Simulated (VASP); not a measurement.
# TiSi₂: single-point calculation

- system: TiSi₂ (P1, 6 atoms in the cell)
- method: Kohn-Sham DFT of a periodic cell, PBEsol, VASP PAW PBE potentials, recommended, no spin polarisation (VASP 6.6.1)

The structure derives from a Materials Project entry. It belongs to a series of runs on one base structure; here: mixing = BMIX=3.0; atoms moved at random by about 0.02 A.

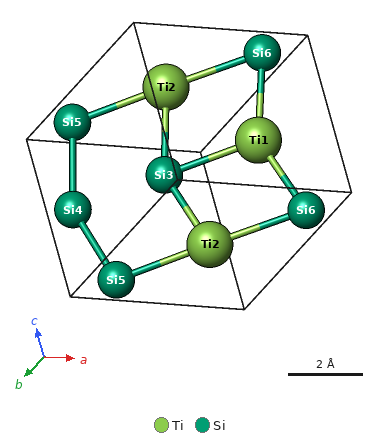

Fig. 1: The structure (ball-and-stick view of the reduced cell, seen at an oblique angle; atoms are numbered from 1 in the order of the input).

**Results in brief**

```tsv
quantity	value
outcome	converged
space group (tolerance 0.01 Å)	P1 (1)
electrons treated	40
free energy	−43.6298 eV
Fermi energy	10.014 eV
gap on the k-point mesh	none (metallic)
pressure	−1.75 GPa
largest force (length of the vector)	0.357 eV/Å
hardware	1 thread of Intel Xeon (Granite Rapids), 176 GiB of memory available, shared host
wall time	1.7 min
peak memory	0.31 GiB
```

**INCAR**
```
ALGO     = Normal         # electronic algorithm
BMIX     = 3.0          
EDIFF    = 1E-6           # SCF threshold, eV
ENCUT    = 520            # plane-wave cutoff, eV
GGA      = PS             # functional
ISIF     = 2              # what is computed and relaxed
ISMEAR   = 0              # smearing method
LASPH    = True           # aspherical terms in the spheres
LCHARG   = False          # write CHGCAR
LREAL    = False          # projectors in reciprocal space
LWAVE    = False          # write WAVECAR
NBANDS   = 29             # bands
NELM     = 100            # most SCF steps
PREC     = Accurate       # precision mode
SIGMA    = 0.02           # smearing width, eV
```

**KPOINTS**
```
k-points
0
Gamma
  5 5 5
```

**POSCAR**
```
TiSi2
1.0
    0.0000000000      4.1175163063      4.2628978354
    2.3895119538      0.0000000000      4.2628978354
    2.3895119538      4.1175163063      0.0000000000
Ti Si
2 4
Direct
    0.7465340000      0.7525290000      0.7471910000
    0.4980520000      0.4991570000      0.4958540000
    0.4166060000      0.0847190000      0.4096580000
    0.0848080000      0.4159620000      0.0886990000
    0.1598130000      0.8366500000      0.1668260000
    0.8341700000      0.1677180000      0.8408880000
```

Command:
```bash
cat potpaw_PBE.64/Ti_sv/POTCAR potpaw_PBE.64/Si/POTCAR > POTCAR
mpirun -np 1 vasp_std > vasp.out
```

**OSZICAR**
```
N       E                     dE             d eps       ncg     rms          rms(c)
DAV:   1     0.386874641407E+03    0.38687E+03   -0.18804E+04  3654   0.147E+03
DAV:   2    -0.187140453879E+01   -0.38875E+03   -0.37808E+03  3689   0.430E+02
DAV:   3    -0.439079219616E+02   -0.42037E+02   -0.41212E+02  6085   0.119E+02
DAV:   4    -0.472405336831E+02   -0.33326E+01   -0.33159E+01  5228   0.298E+01
DAV:   5    -0.474341421141E+02   -0.19361E+00   -0.19356E+00  5537   0.603E+00    0.192E+01
DAV:   6    -0.443578833059E+02    0.30763E+01   -0.59578E+00  5144   0.207E+01    0.854E+00
DAV:   7    -0.436289986764E+02    0.72888E+00   -0.42045E+00  5829   0.142E+01    0.268E+00
DAV:   8    -0.437112361508E+02   -0.82237E-01   -0.15984E+00  5228   0.997E+00    0.266E+00
DAV:   9    -0.436525444070E+02    0.58692E-01   -0.61504E-01  5797   0.541E+00    0.132E+00
DAV:  10    -0.436305267430E+02    0.22018E-01   -0.47752E-02  4655   0.146E+00    0.376E-01
DAV:  11    -0.436281686563E+02    0.23581E-02   -0.74588E-03  5600   0.450E-01    0.222E-01
DAV:  12    -0.436283724901E+02   -0.20383E-03   -0.73466E-04  4986   0.140E-01    0.197E-01
DAV:  13    -0.436296390872E+02   -0.12666E-02   -0.77284E-04  5296   0.213E-01    0.139E-01
DAV:  14    -0.436295148606E+02    0.12423E-03   -0.67468E-03  5608   0.285E-01    0.801E-02
DAV:  15    -0.436296623343E+02   -0.14747E-03   -0.43270E-04  5002   0.144E-01    0.393E-02
DAV:  16    -0.436297609194E+02   -0.98585E-04   -0.18220E-04  5548   0.412E-02    0.411E-02
DAV:  17    -0.436298082286E+02   -0.47309E-04   -0.41387E-05  5246   0.391E-02    0.103E-02
DAV:  18    -0.436298158742E+02   -0.76456E-05   -0.12708E-05  5193   0.135E-02    0.500E-03
DAV:  19    -0.436298172927E+02   -0.14184E-05   -0.35228E-06  4392   0.109E-02    0.674E-03
DAV:  20    -0.436298168764E+02    0.41622E-06   -0.14459E-06  3411   0.728E-03
   1 F= -.43629817E+02 E0= -.43629466E+02  d E =-.701275E-03
```

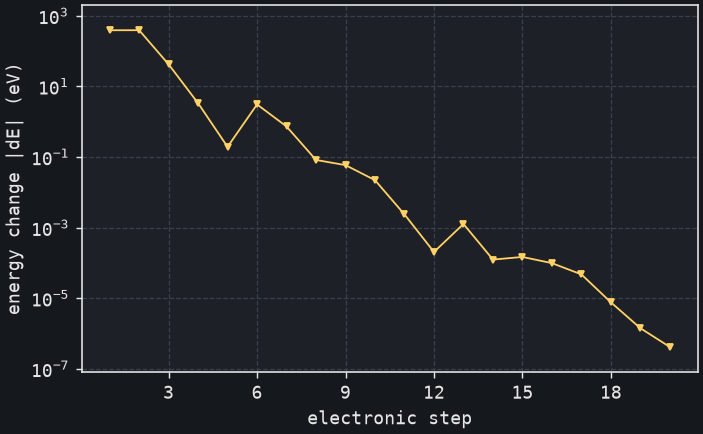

Fig. 2: Convergence of the self-consistent field: energy change |dE| against the electronic step. It takes 20 electronic steps. The density is held fixed in the first few steps, and dE rises again when its update begins.

**Parts of OUTCAR**
```
EDIFF = 1E-6
   ENCUT = 520
   GGA = PS
   ISIF = 2
   ISMEAR = 0
   LASPH = True
   LREAL = False
   NELM = 100
   PREC = Accurate

 Found     63 irreducible k-points:

 Following reciprocal coordinates:
            Coordinates               Weight
  0.000000  0.000000  0.000000      1.000000
  0.200000 -0.000000 -0.000000      2.000000
 -0.200000 -0.200000 -0.200000      2.000000
  0.000000  0.000000  0.200000      2.000000
  0.000000  0.200000  0.000000      2.000000
  0.400000  0.000000  0.000000      2.000000
   k-points           NKPTS =     63   k-points in BZ     NKDIM =     63   number of bands    NBANDS=     29
   number of dos      NEDOS =    301   number of ions     NIONS =      6
   total plane-waves  NPLWV =  62208
   dimension x,y,z NGX =    48 NGY =   36 NGZ =   36
   dimension x,y,z NGXF=    96 NGYF=   72 NGZF=   72
   ions per type =               2   4
   NGX,Y,Z   is equivalent  to a cutoff of  13.46, 12.25, 12.57 a.u.
   NGXF,Y,Z  is equivalent  to a cutoff of  26.93, 24.49, 25.14 a.u.
 SYSTEM =  unknown system
   PREC   = accura    normal or accurate (medium, high low for compatibility)
   ISTART =      0    job   : 0-new  1-cont  2-samecut
   ICHARG =      2    charge: 1-file 2-atom 10-const
   ISPIN  =      1    spin polarized calculation?
   LNONCOLLINEAR =      F non collinear calculations
   LSORBIT =      F    spin-orbit coupling
   LASPH  =      T    aspherical Exc in radial PAW
   ENCUT  =  520.0 eV  38.22 Ry    6.18 a.u.  11.02  9.09  8.85*2*pi/ulx,y,z
   NELM   =    100;   NELMIN=  2; NELMDL= -5     # of ELM steps
   EDIFF  = 0.1E-05   stopping-criterion for ELM
   LREAL  =      F    real-space projection
   EDIFFG = 0.1E-04   stopping-criterion for IOM
   NSW    =      0    number of steps for IOM
   IBRION =     -1    ionic relax: 0-MD 1-quasi-New 2-CG
   NFREE  =      0    steps in history (QN), initial steepest desc. (CG)
   ISIF   =      2    stress and relaxation
   ISYM   =      2    0-nonsym 1-usesym 2-fastsym
   POTIM  = 0.5000    time-step for ionic-motion
   TEBEG  =    0.0;   TEEND  =   0.0 temperature during run
   PSTRESS=    0.0 pullay stress
   NELECT =      40.0000    total number of electrons
   NUPDOWN=      -1.0000    fix difference up-down
   EMIN   =  10.00;   EMAX   =-10.00  energy-range for DOS
   EFERMI =   0.00;   METHOD = LEGACY
   ISMEAR =     0;   SIGMA  =   0.02  broadening in eV -4-tet -1-fermi 0-gaus
   EFERMI_NEDOS =   21; number of points for ismear=-14 and -15
   IALGO  =     38    algorithm
   IMIX   =      4    mixing-type and parameters
     AMIX     =   0.40;   BMIX     =  3.00
     AMIX_MAG =   1.60;   BMIX_MAG =  3.00
  volume/ion in A,a.u.               =      13.98        94.35
  Fermi-wavevector in a.u.,A,eV,Ry     =   1.278994  2.416947 22.256742  1.635824
  Thomas-Fermi vector in A             =   2.411504
   LORBIT       =      0    0 simple, 1 ext, 2 COOP (PROOUT), +10 PAW based schemes
   GGA     = PS    functional components
   LHFCALC =     F    Hartree Fock is set to
   AEXX    =    0.0000 exact exchange contribution
   IVDW    =     0    specifies the selected vdW correction
   LEPSILON=     F    determine dielectric tensor
   LRPA    =     F    only Hartree local field effects (RPA)
 non-spin polarized calculation
 Gauss-broadening in eV      SIGMA  =   0.02
  energy-cutoff  :      520.00
  volume of cell :       83.88
 maximum number of plane-waves:      2274
 NGX is ok and might be reduce to    48
   NGX = 23   NGY = 19   NGZ = 17

 number of electron      40.0000002 magnetization

 Free energy of the ion-electron system (eV)
  ---------------------------------------------------
  ext. energy  EPLUGINS =         0.00000000
  ---------------------------------------------------
  free energy    TOTEN  =       -43.62981688 eV

  energy without entropy =      -43.62911560  energy(sigma->0) =      -43.62946624

 E-fermi :  10.0138     XC(G=0): -11.8228     alpha+bet :-18.1346

 val. band max:        9.9765585336   @ k =   0.2000   0.0000   0.4000
 cond. band min:      10.0156873701   @ k =  -0.0000   0.4000  -0.0000
 fundamental gap:      0.0391288365
 Fermi energy:        10.0138309427

 k-point     1 :       0.0000    0.0000    0.0000
  band No.  band energies     occupation
      1     -45.9202      2.00000
      2     -45.8909      2.00000
      3     -22.4066      2.00000
      4     -22.3999      2.00000
      5     -22.3145      2.00000
      6     -22.2998      2.00000
      7     -22.2848      2.00000
      8     -22.2772      2.00000
      9      -2.4749      2.00000
     10       3.3946      2.00000
     11       4.3897      2.00000
     12       4.7126      2.00000
     13       5.0868      2.00000
     14       6.3169      2.00000
     15       6.3954      2.00000
     16       7.5877      2.00000
     17       7.8336      2.00000
     18       8.0699      2.00000
     19       8.3396      2.00000
     20       8.7336      2.00000
     21       9.1588      2.00000
     22      12.1559      0.00000
     23      13.2366      0.00000
     24      13.4485      0.00000
     25      13.4976      0.00000
     26      13.5634      0.00000
     27      13.8042      0.00000
     28      13.8791      0.00000
     29      13.9306      0.00000

 k-point     2 :       0.2000   -0.0000   -0.0000
  band No.  band energies     occupation
      1     -45.9181      2.00000
      2     -45.8929      2.00000
      3     -22.4093      2.00000
      4     -22.3943      2.00000
      5     -22.3259      2.00000
      6     -22.2993      2.00000
      7     -22.2842      2.00000
      8     -22.2754      2.00000
      9      -2.0575      2.00000
     10       2.9103      2.00000
     11       3.0457      2.00000
     12       4.5544      2.00000
     13       5.4345      2.00000
     14       6.2410      2.00000
     15       7.0818      2.00000
     16       7.1608      2.00000
     17       8.1859      2.00000
     18       8.2973      2.00000
     19       8.9268      2.00000
     20       8.9668      2.00000
     21       9.4048      2.00000
     22      11.7509      0.00000
     23      12.8876      0.00000
     24      12.9603      0.00000
     25      13.1475      0.00000
     26      13.2219      0.00000
     27      13.7122      0.00000
     28      14.0913      0.00000
     29      14.2284      0.00000

 k-point     3 :      -0.2000   -0.2000   -0.2000
  band No.  band energies     occupation
      1     -45.9181      2.00000
      2     -45.8928      2.00000
      3     -22.4092      2.00000
      4     -22.3943      2.00000
      5     -22.3257      2.00000
      6     -22.2998      2.00000
      7     -22.2833      2.00000
      8     -22.2761      2.00000
      9      -2.0598      2.00000
     10       2.8983      2.00000
     11       3.1130      2.00000
     12       4.5274      2.00000
     13       5.3944      2.00000
     14       6.2251      2.00000
     15       7.0587      2.00000
     16       7.1885      2.00000
     17       8.1910      2.00000
     18       8.3258      2.00000
     19       8.9276      2.00000
     20       8.9601      2.00000
     21       9.3775      2.00000
     22      11.7557      0.00000
     23      12.8675      0.00000
     24      12.9654      0.00000
     25      13.1426      0.00000
     26      13.2306      0.00000
     27      13.7028      0.00000
     28      14.1190      0.00000
     29      14.2099      0.00000

 k-point     4 :       0.0000    0.0000    0.2000
  band No.  band energies     occupation
      1     -45.9181      2.00000
      2     -45.8929      2.00000
      3     -22.4065      2.00000
      4     -22.3965      2.00000
      5     -22.3256      2.00000
      6     -22.2998      2.00000
      7     -22.2826      2.00000
      8     -22.2774      2.00000
      9      -2.0600      2.00000
     10       2.9052      2.00000
     11       3.1142      2.00000
     12       4.5253      2.00000
     13       5.3776      2.00000
     14       6.2073      2.00000
     15       7.0934      2.00000
     16       7.1949      2.00000
     17       8.1899      2.00000
     18       8.3027      2.00000
     19       8.9413      2.00000
     20       8.9531      2.00000
     21       9.3835      2.00000
     22      11.7608      0.00000
     23      12.8692      0.00000
     24      12.9748      0.00000
     25      13.1368      0.00000
     26      13.2240      0.00000
     27      13.7136      0.00000
     28      14.0977      0.00000
     29      14.2331      0.00000

 k-point     5 :       0.0000    0.2000    0.0000
  band No.  band energies     occupation
      1     -45.9180      2.00000
      2     -45.8929      2.00000
      3     -22.4066      2.00000
      4     -22.3966      2.00000
      5     -22.3258      2.00000
      6     -22.2992      2.00000
      7     -22.2836      2.00000
      8     -22.2767      2.00000
      9      -2.0576      2.00000
     10       2.9152      2.00000
     11       3.0447      2.00000
     12       4.5633      2.00000
     13       5.4025      2.00000
     14       6.2275      2.00000
     15       7.1079      2.00000
     16       7.1805      2.00000
     17       8.1744      2.00000
     18       8.2873      2.00000
     19       8.9323      2.00000
     20       8.9754      2.00000
     21       9.4070      2.00000
     22      11.7581      0.00000
     23      12.8838      0.00000
     24      12.9744      0.00000
     25      13.1399      0.00000
     26      13.2151      0.00000
     27      13.7176      0.00000
     28      14.0787      0.00000
     29      14.2451      0.00000

 k-point     6 :       0.4000    0.0000    0.0000
  band No.  band energies     occupation
      1     -45.9136      2.00000
      2     -45.8971      2.00000
      3     -22.4150      2.00000
      4     -22.3799      2.00000
      5     -22.3501      2.00000
      6     -22.2946      2.00000
      7     -22.2856      2.00000
      8     -22.2721      2.00000
      9      -0.9314      2.00000
     10       1.1574      2.00000
     11       2.4239      2.00000
     12       4.3769      2.00000
     13       5.1350      2.00000
     14       5.6863      2.00000
     15       7.2227      2.00000
     16       7.9644      2.00000
     17       8.0381      2.00000
     18       8.9597      2.00000
     19       9.8020      2.00000
     20      10.0161      0.87025
     21      10.7552      0.00000
     22      11.2187      0.00000
     23      12.0873      0.00000
     24      12.5026      0.00000
     25      12.7563      0.00000
     26      12.8055      0.00000
     27      13.7697      0.00000
     28      14.3441      0.00000
     29      14.7833      0.00000

 [... further k-points ...]

------------------------ aborting loop because EDIFF is reached ----------------------------------------

  FORCE on cell =-STRESS in cart. coord.  units (eV):
  Direction    XX          YY          ZZ          XY          YZ          ZX
  --------------------------------------------------------------------------------------
  -------------------------------------------------------------------------------------
  Total       -1.1966081     -1.2813636     -0.2720674      0.0868069     -0.0829911     -0.0193702
  in kB      -22.8550975    -24.4739192     -5.1964608      1.6580033     -1.5851211     -0.3699693
  external PRESSURE =     -17.5084925 kB  Pullay stress =       0.0000000 kB

 VOLUME and BASIS-vectors are now :
 -----------------------------------------------------------------------------
  energy-cutoff  :      520.00
  volume of cell :       83.88
      direct lattice vectors                 reciprocal lattice vectors
     0.000000000  4.117516306  4.262897835    -0.209247750  0.121432427  0.117291106
     2.389511954  0.000000000  4.262897835     0.209247750 -0.121432427  0.117291106
     2.389511954  4.117516306  0.000000000     0.209247750  0.121432427 -0.117291106

 POSITION                                       TOTAL-FORCE (eV/Angst)
 -----------------------------------------------------------------------------------
      3.58360      6.15044      6.39035         0.112478      0.210427      0.039278
      2.37759      4.09242      4.25100         0.244838      0.218560      0.140974
      1.18132      3.40216      2.13710         0.065160     -0.145096     -0.178842
      1.20589      0.71442      2.13473        -0.111902     -0.051537     -0.092683
      2.39782      1.34494      4.24782        -0.059250     -0.138311      0.181258
      2.41008      6.89708      4.27095        -0.251324     -0.094043     -0.089984
 -----------------------------------------------------------------------------------
    total drift:                                0.000107      0.000063      0.000017

  FREE ENERGIE OF THE ION-ELECTRON SYSTEM (eV)
  ---------------------------------------------------
  free  energy   TOTEN  =       -43.6298168764 eV

  energy  without entropy=      -43.6291156018  energy(sigma->0) =      -43.62946624
```

**CONTCAR**
```
TiSi2
   1.00000000000000
     0.0000000000000000    4.1175163062999998    4.2628978353999996
     2.3895119538000000    0.0000000000000000    4.2628978353999996
     2.3895119538000000    4.1175163062999998    0.0000000000000000
  Ti              Si
     2     4
Direct
     0.7465339999999969    0.7525290000000027    0.7471910000000008
     0.4980520000000013    0.4991569999999967    0.4958540000000013
     0.4166060000000016    0.0847189999999998    0.4096580000000003
     0.0848080000000024    0.4159620000000004    0.0886989999999983
     0.1598129999999998    0.8366499999999988    0.1668260000000004
     0.8341700000000003    0.1677180000000007    0.8408879999999996

  0.00000000E+00  0.00000000E+00  0.00000000E+00
  0.00000000E+00  0.00000000E+00  0.00000000E+00
  0.00000000E+00  0.00000000E+00  0.00000000E+00
  0.00000000E+00  0.00000000E+00  0.00000000E+00
  0.00000000E+00  0.00000000E+00  0.00000000E+00
  0.00000000E+00  0.00000000E+00  0.00000000E+00
```

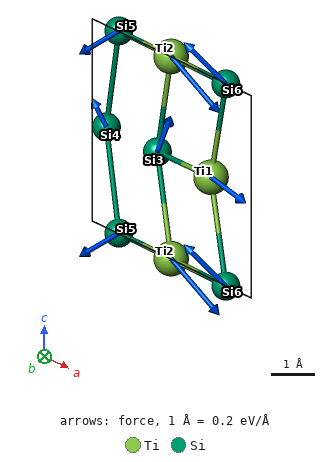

Fig. 3: Forces on the atoms as blue arrows (ball-and-stick view of the reduced cell, along the b axis; atoms are numbered from 1 in the order of the input). The largest act on Ti2 (0.36 eV/Å); Si6 (0.28 eV/Å); Ti1 (0.24 eV/Å); Si3, Si5 (0.24 eV/Å), among others. The geometry is not a stationary point of this energy.
